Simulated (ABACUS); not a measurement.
**Pt: 7 runs along one coordinate**

System: Pt (Fm-3m, 1 atom in the cell).
Method: Kohn-Sham DFT of a periodic cell, SCAN, PseudoDojo NC SR 0.5 PBE standard, no spin polarisation (ABACUS 3.10.1).

The 7 runs differ only in the geometry, by an even scaling of the cell at fixed fractional positions. The structure derives from an entry of the Crystallography Open Database.

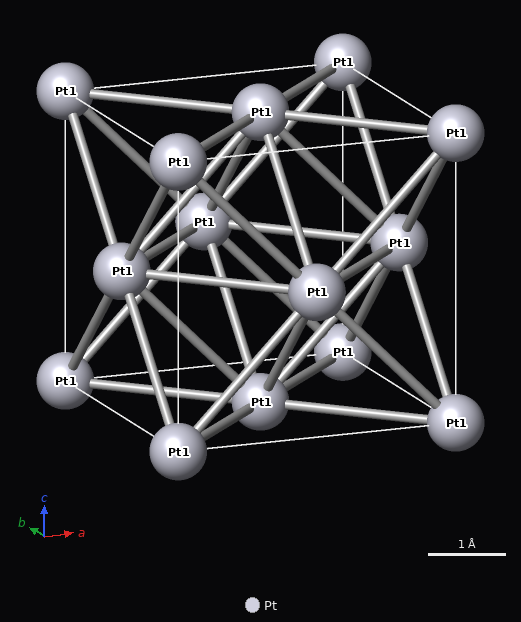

Figure 1. The structure of run 4 (ball-and-stick view of the cell 4 times as large as that of the calculation, set on its symmetry axes, seen slightly off an axis; atoms are numbered from 1 in the order of the input).

## Input file of run 4
```
INPUT_PARAMETERS
suffix              Pt
calculation         scf
basis_type          lcao
pseudo_dir          ./
orbital_dir         ./
symmetry            1
dft_functional      scan
ecutwfc             100
pseudo_rcut         10
nspin               1
nbands              13
ks_solver           scalapack_gvx
smearing_method     fd
smearing_sigma      0.00367493
scf_thr             1e-07
scf_nmax            100
mixing_type         broyden
mixing_beta         0.7
cal_force           1
cal_stress          1
mixing_tau          1
out_mul             1
```

## File STRU of run 4
```
ATOMIC_SPECIES
Pt 195.0840 Pt.upf

NUMERICAL_ORBITAL
Pt_confined-atom_7au_3s2p2d1f.orb

LATTICE_CONSTANT
1.8897261246

LATTICE_VECTORS
0.0000000000 1.9609000000 1.9609000000
1.9609000000 0.0000000000 1.9609000000
1.9609000000 1.9609000000 0.0000000000

ATOMIC_POSITIONS
Direct

Pt
0.0
1
0.0000000000 0.0000000000 0.0000000000 1 1 1
```

## File KPT of run 4
```
K_POINTS
0
Gamma
9 9 9 0 0 0
```

Command:
```bash
OMP_NUM_THREADS=1 mpirun -np 4 abacus > log
```

Lattice vectors (Å) and fractional positions of run 4:
```
   0.000000    1.960900    1.960900
   1.960900    0.000000    1.960900
   1.960900    1.960900    0.000000
Pt  0.000000  0.000000  0.000000
```

Run 5 differs from it as follows:
```diff
-0.0000000000 1.9609000000 1.9609000000
-1.9609000000 0.0000000000 1.9609000000
-1.9609000000 1.9609000000 0.0000000000
+0.0000000000 1.9738864712 1.9738864712
+1.9738864712 0.0000000000 1.9738864712
+1.9738864712 1.9738864712 0.0000000000
```

## Results, with one run withheld

| run | volume per atom (Å³) | free energy per atom, from the lowest run given (meV) | pressure (GPa) |
| --- | --- | --- | --- |
| 1 | 14.175 | 17.04 | 11.91 |
| 2 | 14.477 | 1.71 | 4.33 |
| 3 | 14.778 | 0.00 | −2.31 |
| 4 | 15.080 | 10.07 | −8.12 |
| 5 | 15.381 | ? | ? |
| 6 | 15.683 | 59.36 | −17.71 |
| 7 | 15.985 | 96.56 | −21.72 |

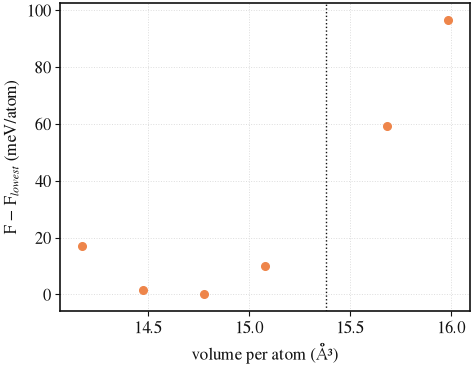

Figure 2. Free energy per atom of the runs given; the dotted line marks run 5.

Estimate the energy of run 5 from the others.

A cubic polynomial in V^(−2/3) (the Birch–Murnaghan form), fitted to the 6 runs given, misses them by at most 0.08 meV per atom. With x = V^(−2/3) − 0.16436 Å⁻², it reads F = 6.5954 − 5831.1 x + 1.1369e+06 x² + 5.423e+06 x³ (meV per atom). At run 5 it gives 30.19 meV per atom, and the run itself gives 30.09. The slope of the fit gives a pressure −dF/dV of −13.24 GPa there, and the run prints −13.22 GPa. The fit has its minimum at 14.669 Å³ per atom, where V d²F/dV² gives 318 GPa: the bulk modulus at this level, since symmetry fixes the shape and the positions.

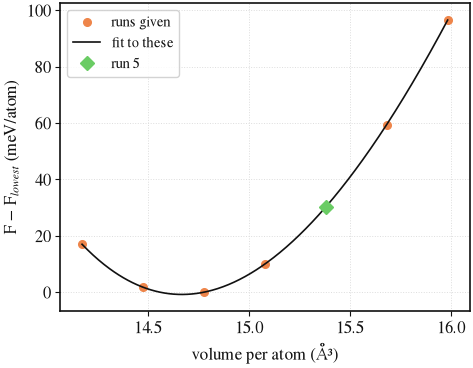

Figure 3. The fit and the withheld run.

## Some lines of the output (run 5)
```
[...]
 E_Fermi        1.6549768377         22.5171150504
 E_Fermi        1.6474392185         22.4145604803
 E_Fermi        1.6490887970         22.4370041469
 E_Fermi        1.6503707835         22.4544464679
 E_Fermi        1.6508375601         22.4607972898
 E_Fermi        1.6509494632         22.4623198095
 E_Fermi        1.6509710442         22.4626134346
 E_Fermi        1.6509798476         22.4627332106
 E_KS(sigma->0) -264.6573194398      -3600.8475617871
 E_Fermi        1.6509818949         22.4627610654
 final etot is -3600.8535229 eV
 EFERMI = 22.462761065 eV
 TOTAL-PRESSURE: -132.194461 KBAR
 !FINAL_ETOT_IS -3600.8535228989353527 eV
```

Notes: Points of doubt noted for this run: home made orbitals; meta gga with model core. Spin–orbit coupling is left out, which matters for Pt.

Cost: 7 timed runs behind this (SCAN equation of state) took 22 to 26 s of wall time each (median 24 s), on 4 MPI ranks of Intel Xeon Platinum 8259CL (Skylake/Cascade Lake). The hosts were shared, so the times are rough.
